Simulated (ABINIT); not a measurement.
**Beyond one shot: AgBr (Fm-3m)**

Aim: iterate the self-energy on AgBr (Fm-3m) and follow the gap from cycle to cycle.

Method: PBE and many-body steps on it, plane waves, in ABINIT 10.8.3.

The database entry behind the starting cell differs from later determinations by our own check (about 0.6 % short of the room-temperature cell), so it need not match the best structure at ambient conditions.

### 1. The structure

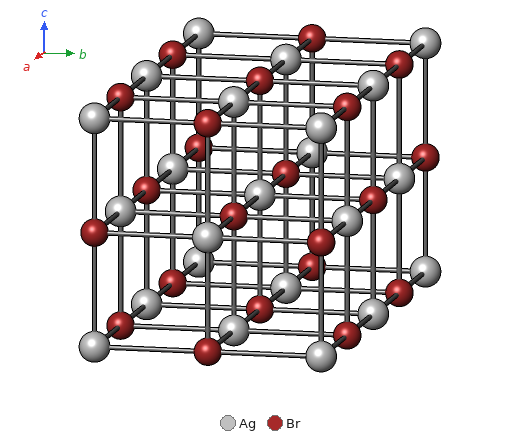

Start, viewed slightly off an axis; silver light grey, bromine red. 2×1×1 cells are drawn. This picture shows the conventional cell, with its axes. Some periodic images of atoms are drawn too.

The cell and positions come from the Crystallography Open Database and are kept as given unless a step says otherwise.

### 2. Empty states on the mesh, 4×4×4 mesh, 144 bands

This step: ABINIT 10.8.3; DFT, PBE, plane waves, norm-conserving pseudopotentials.

The sums over transitions need many empty states on a uniform mesh; this step solves for them.

run.abi

```
acell 3*1.0 Angstrom
rprim 
  -0.000000000000 2.870150000000 2.870150000000
  2.870150000000 0.000000000000 2.870150000000
  2.870150000000 2.870150000000 0.000000000000
ntypat 2
znucl 47 35
natom 2
typat 1 2
xred 
  0.000000000000 0.000000000000 0.000000000000
  0.500000000000 0.500000000000 0.500000000000
pp_dirpath "pseudos"
pseudos "Ag.upf, Br.upf"
ecut 37
ngkpt 4 4 4
nshiftk 1
shiftk 0 0 0
kptopt 1
chksymbreak 0
irdden 1
istwfk *1
nband 144
prtvol 0
optdriver 6
gwr_task "HDIAGO"
paral_kgb 0
occopt 1
indata_prefix "in"
outdata_prefix "out"
tmpdata_prefix "tmp"
```

On the command line:

```
> OMP_NUM_THREADS=1 mpirun -n 4 abinit run.abi > log
```

The log of the run:

```text
.Version 10.8.3 of ABINIT. v10.8.2 released Aug 2026.

 Symmetries : space group Fm -3 m (#225); Bravais cF (face-center cubic)
[... echo of the input left out ...]
== DATASET  1 ==================================================================
-   mpi_nproc: 4, omp_nthreads: 1 (-1 if OMP is not activated)

--- !DatasetInfo
iteration_state: {dtset: 1, }
dimensions: {natom: 2, nkpt: 8, mband: 144, nsppol: 1, nspinor: 1, nspden: 1, mpw: 3479, }
cutoff_energies: {ecut:  37.0, pawecutdg:  -1.0, }
[...]
Indirect band gap semiconductor
 Fundamental gap:     0.672 (eV)
   VBM:     4.902 (eV) at k: [ 5.0000E-01,  0.0000E+00,  0.0000E+00]
   CBM:     5.574 (eV) at k: [ 0.0000E+00,  0.0000E+00,  0.0000E+00]
 Direct gap:         2.604 (eV) at k: [ 0.0000E+00,  0.0000E+00,  0.0000E+00]

== END DATASET(S) ==============================================================
================================================================================

 -outvars: echo values of variables after computation  --------
           etotal      0.0000000000E+00
            nband         144
             nkpt           8
          spgroup         225
 [... the other variables as echoed above ...]

 Calculation completed.
```

Wall time 66 s (4 MPI ranks of Arm Neoverse V1, shared host); peak memory 2.8 GiB.

This step gave:

```yaml
gap: 0.6721 eV
k_of_the_valence_top: 0.5, 0, 0
k_of_the_conduction_bottom: 0, 0, 0
least_direct_gap: 2.604 eV
k_points_computed: 8
lowest_point_of_the_top_converged_band_above_the_valence_top: 99.5702 eV
```

On this mesh the gap is 0.672 eV.

The density comes from a self-consistent run that is not shown.

### 3. Screening, 4×4×4 mesh, 136 bands, screening to 163.3 eV

The RPA dielectric matrix is built and inverted for each q.

This step: RPA screening on PBE, plane waves, norm-conserving pseudopotentials.

run.abi: that of step 2 with these lines changed.

```diff
@@ -20,10 +20,11 @@
 chksymbreak 0
-irdden 1
 istwfk *1
-nband 144
-prtvol 0
-optdriver 6
-gwr_task "HDIAGO"
-paral_kgb 0
 occopt 1
+irdwfk 1
+optdriver 3
+nband 136
+ecuteps 6
+inclvkb 2
+awtr 1
+symchi 1
 indata_prefix "in"
```

The log of the run:

```text
.Version 10.8.3 of ABINIT. v10.8.2 released Aug 2026.

 Symmetries : space group Fm -3 m (#225); Bravais cF (face-center cubic)
[... echo of the input left out ...]
== DATASET  1 ==================================================================
-   mpi_nproc: 4, omp_nthreads: 1 (-1 if OMP is not activated)

--- !DatasetInfo
iteration_state: {dtset: 1, }
dimensions: {natom: 2, nkpt: 8, mband: 136, nsppol: 1, nspinor: 1, nspden: 1, mpw: 3479, }
cutoff_energies: {ecut:  37.0, pawecutdg:  -1.0, }
electrons: {nelect:   2.60000000E+01, charge:   0.00000000E+00, occopt:   1.00000000E+00, tsmear:   1.00000000E-02, }

 SCREENING: Calculation of the susceptibility and dielectric matrices

 Based on a program developped by R.W. Godby, V. Olevano, G. Onida, and L. Reining.
 Incorporated in ABINIT by V. Olevano, G.-M. Rignanese, and M. Torrent.
.Using double precision arithmetic ; gwpc =  8

[... cell and pseudopotentials left out ...]
--------------------------------------------------------------------------------

 ==== K-mesh for the wavefunctions ====
 Number of points in the irreducible wedge :     8
[... list of points left out ...]
 Together with 48 symmetry operations and time-reversal symmetry
 yields    64 points in the full Brillouin Zone.

 ==== Q-mesh for the screening function ====
 Number of points in the irreducible wedge :     8
[... list of points left out ...]
 Together with 48 symmetry operations and time-reversal symmetry
 yields    64 points in the full Brillouin Zone.

 setmesh: FFT mesh size selected  =    30x   30x   30
          total number of points  =        27000

 vcoul_init : cutoff-mode = AUXILIARY_FUNCTION
 q-points for optical limit:   1
     1)      0.000010    0.000020    0.000030

- screening: taking advantage of time-reversal symmetry
- Maximum band index for partially occupied states nbvw = 13
- Remaining bands to be divided among processors   nbcw = 123
- Number of bands treated by each node ~30

 Number of electrons calculated from density =   26.0000; Expected =   26.0000
 average of density, n =  0.081477
 r_s =    1.4310
 omega_plasma =   27.5342 [eV]

 calculating chi0 at frequencies [eV] :
  1    0.000000E+00    0.000000E+00
  2    0.000000E+00    2.753418E+01

--------------------------------------------------------------------------------
  q-point number  1        q = ( 0.000000, 0.000000, 0.000000) [r.l.u.]
--------------------------------------------------------------------------------
[... chi0 elements left out ...]
 For q-point:  0.000010 0.000020 0.000030
  dielectric constant =   6.8206
  dielectric constant without local fields =   7.3698

  Average fulfillment of the sum rule on Im[epsilon] for q-point    1 :     74.91  [%]
[... wings left out ...]
  q-point number  2        q = ( 0.250000, 0.000000, 0.000000) [r.l.u.]
--------------------------------------------------------------------------------
[... chi0 elements left out ...]
  Average fulfillment of the sum rule on Im[epsilon] for q-point    2 :     85.84  [%]

 [... 6 further q-points ...]
```

Run time: 43 s. Hardware: 4 MPI ranks; peak memory 1 GiB; 2.9 min of CPU time.

Numbers from this step:

| Quantity | Value |
| --- | --- |
| ε∞ with local fields, on this mesh, along the program's q direction | 6.821 |
| the same without local fields | 7.370 |
| plasma frequency | 27.53 eV |
| plane waves in the screening matrix | 229 |

Local fields lower ε∞ by 7 %. On a Γ-centred mesh this coarse the value itself is usually too large, while a short band sum pulls it down.

### 4. G0W0

The self-energy is evaluated for the states that the input lists, and the levels follow from it, in one-shot runs by the linearised quasiparticle equation.

This step: G0W0 on PBE, plane waves, norm-conserving pseudopotentials.

run.abi: that of step 3 with these lines changed.

```diff
@@ -23,8 +23,17 @@
 irdwfk 1
-optdriver 3
+optdriver 4
 nband 136
+gwcalctyp 0
+ecutsigx 37
+symsigma 1
+nkptgw 2
+kptgw 
+  0.5000000000 0.0000000000 0.0000000000
+  0.0000000000 0.0000000000 0.0000000000
+bdgw 
+  12 15
+  11 17
 ecuteps 6
-inclvkb 2
-awtr 1
-symchi 1
+irdscr 1
+ppmodel 1
 indata_prefix "in"
```

The log of the run:

```text
.Version 10.8.3 of ABINIT. v10.8.2 released Aug 2026.

 Symmetries : space group Fm -3 m (#225); Bravais cF (face-center cubic)
[... echo of the input left out ...]
== DATASET  1 ==================================================================
-   mpi_nproc: 4, omp_nthreads: 1 (-1 if OMP is not activated)

--- !DatasetInfo
iteration_state: {dtset: 1, }
dimensions: {natom: 2, nkpt: 8, mband: 136, nsppol: 1, nspinor: 1, nspden: 1, mpw: 3479, }
cutoff_energies: {ecut:  37.0, pawecutdg:  -1.0, }
electrons: {nelect:   2.60000000E+01, charge:   0.00000000E+00, occopt:   1.00000000E+00, tsmear:   1.00000000E-02, }

 SIGMA: Calculation of the GW corrections

 Based on a program developped by R.W. Godby, V. Olevano, G. Onida, and L. Reining.
 Incorporated in ABINIT by V. Olevano, G.-M. Rignanese, and M. Torrent.
.Using double precision arithmetic ; gwpc =  8

[... cell and pseudopotentials left out ...]
--------------------------------------------------------------------------------

 ==== K-mesh for the wavefunctions ====
 Number of points in the irreducible wedge :     8
[... list of points left out ...]
 Together with 48 symmetry operations and time-reversal symmetry
 yields    64 points in the full Brillouin Zone.

 ==== Q-mesh for screening function ====
 Number of points in the irreducible wedge :     8
[... list of points left out ...]
 Together with 48 symmetry operations and time-reversal symmetry
 yields    64 points in the full Brillouin Zone.

 vcoul_init : cutoff-mode = AUXILIARY_FUNCTION
 q-points for optical limit:   1
     1)      0.000010    0.000020    0.000030
 setmesh: FFT mesh size selected  =    45x   45x   45
          total number of points  =        91125

 Number of electrons calculated from density =   26.0000; Expected =   26.0000
 average of density, n =  0.081477
 r_s =    1.4310
 omega_plasma =   27.5342 [eV]

 === KS Band Gaps ===
  >>>> For spin  1
   Minimum direct gap =   2.6040 [eV], located at k-point      :   0.0000  0.0000  0.0000
   Fundamental gap    =   0.6721 [eV], Top of valence bands at :   0.5000  0.0000  0.0000
                                       Bottom of conduction at :   0.0000  0.0000  0.0000
 SIGMA fundamental parameters:
 PLASMON POLE MODEL  1
 number of plane-waves for SigmaX                 3479
 number of plane-waves for SigmaC and W            229
 number of plane-waves for wavefunctions          3479
 number of bands                                   136
 number of independent spin polarizations            1
 number of spinorial components                      1
 number of k-points in IBZ                           8
 number of q-points in IBZ                           8
 number of symmetry operations                      48
 number of k-points in BZ                           64
 number of q-points in BZ                           64
 number of frequencies for dSigma/dE                 9
 frequency step for dSigma/dE [eV]                0.25
 number of omega for Sigma on real axis              0
 max omega for Sigma on real axis  [eV]           0.00
 zcut for avoiding poles [eV]                     0.10

 EPSILON^-1 parameters (SCR file):
 dimension of the eps^-1 matrix on file            229
 dimension of the eps^-1 matrix used               229
 number of plane-waves for wavefunctions          3479
 number of bands                                   136
 number of q-points in IBZ                           8
 number of frequencies                               2
 number of real frequencies                          1
 number of imag frequencies                          1

 matrix elements of self-energy operator (all in [eV])

 Perturbative Calculation

--- !SelfEnergy_ee
iteration_state: {dtset: 1, }
kpoint     : [   0.500,    0.000,    0.000, ]
spin       : 1
KS_gap     :    3.739
QP_gap     :    4.528
Delta_QP_KS:    0.789
data: !SigmaeeData |
     Band     E0 <VxcDFT>   SigX SigC(E0)      Z dSigC/dE  Sig(E)    E-E0       E
       12   4.902 -19.825 -24.070   3.368   0.798  -0.253 -20.525  -0.699   4.202
       13   4.902 -19.825 -24.070   3.368   0.798  -0.253 -20.525  -0.699   4.202
       14   8.640  -8.808  -4.761  -3.939   0.832  -0.202  -8.719   0.089   8.730
       15  11.496 -13.328  -7.291  -5.128   0.798  -0.253 -12.602   0.726  12.222

--- !SelfEnergy_ee
iteration_state: {dtset: 1, }
kpoint     : [   0.000,    0.000,    0.000, ]
spin       : 1
KS_gap     :    2.604
QP_gap     :    3.764
Delta_QP_KS:    1.160
data: !SigmaeeData |
     Band     E0 <VxcDFT>   SigX SigC(E0)      Z dSigC/dE  Sig(E)    E-E0       E
       11   2.970 -13.222 -16.694   2.339   0.798  -0.253 -14.127  -0.905   2.065
       12   2.970 -13.222 -16.694   2.339   0.798  -0.253 -14.127  -0.905   2.065
       13   2.970 -13.222 -16.694   2.339   0.798  -0.253 -14.127  -0.905   2.065
       14   5.574 -10.605  -6.493  -3.804   0.826  -0.211 -10.350   0.254   5.828
       15  14.829 -11.431  -6.553  -4.369   0.819  -0.221 -11.014   0.416  15.245
       16  14.829 -11.431  -6.553  -4.369   0.819  -0.221 -11.014   0.416  15.245
       17  14.829 -11.431  -6.553  -4.369   0.819  -0.221 -11.014   0.416  15.245

== END DATASET(S) ==============================================================
================================================================================

 -outvars: echo values of variables after computation  --------
           etotal      0.0000000000E+00
            nband         136
             nkpt           8
          spgroup         225
 [... the other variables as echoed above ...]

 Calculation completed.
```

The job ended after 13 s (4 MPI ranks; peak memory 0.99 GiB; 53 s of CPU time).

This step gave:

```
G0W0 gap on the points computed              : 1.626 eV
starting gap on the mesh                     : 0.6721 eV
k of the valence top                         : 0.5, 0, 0
k of the conduction bottom                   : 0, 0, 0
Z at the valence top                         : 0.798
Z at the conduction bottom                   : 0.826
least direct G0W0 gap on the computed points : 3.763 eV
```

The gap on the mesh goes from 0.67 eV to 1.63 eV, a correction of +0.95 eV.

### 5. evGW0, cycle 1

This step: evGW0 on PBE, plane waves, norm-conserving pseudopotentials.

run.abi: that of step 4 with these lines changed.

```diff
@@ -25,12 +25,24 @@
 nband 136
-gwcalctyp 0
+gwcalctyp 10
 ecutsigx 37
 symsigma 1
-nkptgw 2
+nkptgw 8
 kptgw 
+  0.0000000000 0.0000000000 0.0000000000
+  0.2500000000 0.0000000000 0.0000000000
   0.5000000000 0.0000000000 0.0000000000
-  0.0000000000 0.0000000000 0.0000000000
+  0.2500000000 0.2500000000 0.0000000000
+  0.5000000000 0.2500000000 0.0000000000
+  -0.2500000000 0.2500000000 0.0000000000
+  0.5000000000 0.5000000000 0.0000000000
+  -0.2500000000 0.5000000000 0.2500000000
 bdgw 
-  12 15
-  11 17
+  6 21
+  6 21
+  6 21
+  6 21
+  6 21
+  6 21
+  6 21
+  6 21
 ecuteps 6
```

The log of the run:

```text
.Version 10.8.3 of ABINIT. v10.8.2 released Aug 2026.

 Symmetries : space group Fm -3 m (#225); Bravais cF (face-center cubic)
[... echo of the input left out ...]
== DATASET  1 ==================================================================
-   mpi_nproc: 4, omp_nthreads: 1 (-1 if OMP is not activated)

--- !DatasetInfo
iteration_state: {dtset: 1, }
dimensions: {natom: 2, nkpt: 8, mband: 136, nsppol: 1, nspinor: 1, nspden: 1, mpw: 3479, }
cutoff_energies: {ecut:  37.0, pawecutdg:  -1.0, }
electrons: {nelect:   2.60000000E+01, charge:   0.00000000E+00, occopt:   1.00000000E+00, tsmear:   1.00000000E-02, }

 SIGMA: Calculation of the GW corrections

 Based on a program developped by R.W. Godby, V. Olevano, G. Onida, and L. Reining.
 Incorporated in ABINIT by V. Olevano, G.-M. Rignanese, and M. Torrent.
.Using double precision arithmetic ; gwpc =  8

[... cell and pseudopotentials left out ...]
--------------------------------------------------------------------------------

 ==== K-mesh for the wavefunctions ====
 Number of points in the irreducible wedge :     8
[... list of points left out ...]
 Together with 48 symmetry operations and time-reversal symmetry
 yields    64 points in the full Brillouin Zone.

 ==== Q-mesh for screening function ====
 Number of points in the irreducible wedge :     8
[... list of points left out ...]
 Together with 48 symmetry operations and time-reversal symmetry
 yields    64 points in the full Brillouin Zone.

 vcoul_init : cutoff-mode = AUXILIARY_FUNCTION
 q-points for optical limit:   1
     1)      0.000010    0.000020    0.000030
 setmesh: FFT mesh size selected  =    45x   45x   45
          total number of points  =        91125

 Number of electrons calculated from density =   26.0000; Expected =   26.0000
[...]
spin       : 1
KS_gap     :    3.887
QP_gap     :    5.159
Delta_QP_KS:    1.272
data: !SigmaeeData |
     Band     E_DFT   <VxcDFT>   E(N-1)  <Hhartree>   SigX  SigC[E(N-1)]    Z     dSigC/dE  Sig[E(N)]  DeltaE  E(N)_pert E(N)_diago
[...]
--- !SelfEnergy_ee
iteration_state: {dtset: 1, }
kpoint     : [  -0.250,    0.500,    0.250, ]
spin       : 1
KS_gap     :    5.318
QP_gap     :    6.591
Delta_QP_KS:    1.273
data: !SigmaeeData |
     Band     E_DFT   <VxcDFT>   E(N-1)  <Hhartree>   SigX  SigC[E(N-1)]    Z     dSigC/dE  Sig[E(N)]  DeltaE  E(N)_pert E(N)_diago
[...]
20    19.816   -10.580    19.816    30.396    -4.487    -5.464     0.799    -0.252   -10.078     0.503    20.318    20.445
       21    20.788   -12.232    20.788    33.020    -6.007    -5.579     0.778    -0.285   -11.729     0.503    21.291    21.434

 New Fermi energy :        1.820381E-01 Ha ,    4.953510E+00 eV

 === QP Band Gaps ===
  >>>> For spin  1
   Minimum direct gap =   4.0462 [eV], located at k-point      :   0.0000  0.0000  0.0000
   Fundamental gap    =   1.8564 [eV], Top of valence bands at :   0.5000  0.0000  0.0000
                                       Bottom of conduction at :   0.0000  0.0000  0.0000

 writing QP data on file : out_QPS

 Convergence of QP corrections
 >>>>> For spin  1 <<<<<
.  kptgw no:  1; Maximum DeltaE = (   0.000   0.000) for band index:  3
.  kptgw no:  2; Maximum DeltaE = (   0.416   0.001) for band index:  1
.  kptgw no:  3; Maximum DeltaE = (   0.372   0.000) for band index:  1
[...]
.  kptgw no:  7; Maximum DeltaE = (   0.374  -0.004) for band index:  1
.  kptgw no:  8; Maximum DeltaE = (   0.507  -0.002) for band index:  3

== END DATASET(S) ==============================================================
================================================================================

 -outvars: echo values of variables after computation  --------
           etotal      0.0000000000E+00
            nband         136
             nkpt           8
          spgroup         225
 [... the other variables as echoed above ...]

 Calculation completed.
```

It took 4 min on 4 MPI ranks; peak memory 1.6 GiB.

Numbers from this step:

| Item | Value |
| --- | --- |
| quasiparticle gap on the mesh | 1.857 eV |
| gap of the density functional on the mesh | 0.6721 eV |
| k of the valence top | 0.5, 0, 0 |
| k of the conduction bottom | 0, 0, 0 |
| Z at the valence top | 0.798 |
| Z at the conduction bottom | 0.826 |
| least direct quasiparticle gap on the computed points | 4.047 eV |

Against G0W0 in ABINIT (4×4×4 mesh, 136 bands, screening to 163.3 eV, Godby-Needs plasmon pole), the gap moves by +0.231 eV. This first cycle still uses the starting levels; it takes the full correction, at all points of the mesh, and its linearised value is 1.626 eV.

### 6. evGW0, cycle 2

The corrected levels of the last cycle go back in.

run.abi: that of step 5 with these lines changed.

```diff
@@ -50,2 +50,3 @@
 ppmodel 1
+irdqps 1
 indata_prefix "in"
```

The log of the run:

```text
.Version 10.8.3 of ABINIT. v10.8.2 released Aug 2026.

 Symmetries : space group Fm -3 m (#225); Bravais cF (face-center cubic)
[... echo of the input left out ...]
== DATASET  1 ==================================================================
-   mpi_nproc: 4, omp_nthreads: 1 (-1 if OMP is not activated)

--- !DatasetInfo
iteration_state: {dtset: 1, }
dimensions: {natom: 2, nkpt: 8, mband: 136, nsppol: 1, nspinor: 1, nspden: 1, mpw: 3479, }
cutoff_energies: {ecut:  37.0, pawecutdg:  -1.0, }
[...]
.  kptgw no:  3; Maximum DeltaE = (   0.018  -0.000) for band index: 12
[...]
.  kptgw no:  7; Maximum DeltaE = (  -0.041  -0.003) for band index:  1
.  kptgw no:  8; Maximum DeltaE = (  -0.044  -0.001) for band index:  2

== END DATASET(S) ==============================================================
================================================================================

 -outvars: echo values of variables after computation  --------
           etotal      0.0000000000E+00
            nband         136
             nkpt           8
          spgroup         225
 [... the other variables as echoed above ...]

 Calculation completed.
```

Wall time 4 min (4 MPI ranks); peak memory 1.6 GiB; 16 min of CPU time.

This step gave:

- quasiparticle gap on the mesh: 1.791 eV
- gap of the density functional on the mesh: 0.6721 eV
- k of the valence top: 0.5, 0, 0
- k of the conduction bottom: 0, 0, 0
- least direct quasiparticle gap on the computed points: 3.924 eV

Against the cycle before, the gap moves by −0.066 eV.

(Part 1 of 3 ends here.)

[Paths, hosts, dates, memory and timing lines, banners, echoed tables and standing remarks are left out of the program output.]

[Logs are printed without paths, hosts, clocks, repeated set-up lines and the standing remarks that a program may print on its own settings, such as how far it seeks lower states.]

[Runs of the session that timed out or met a known fault of the program may be left out.]

[Hosts, paths, dates, database ids (printed as entryN), source tags and the programs' standing remarks are cut or masked in the printed files.]

[G0W0 gaps are taken among the corrected bands and points alone; a level outside them can change the order at an edge.]

[Where the unnamed code stands beside ABINIT at settings called matched, ABINIT's density can come from a denser mesh and the files from another edition; pairs whose starting gaps differed by over 0.03 eV were left out, so agreement reads better than it is.]
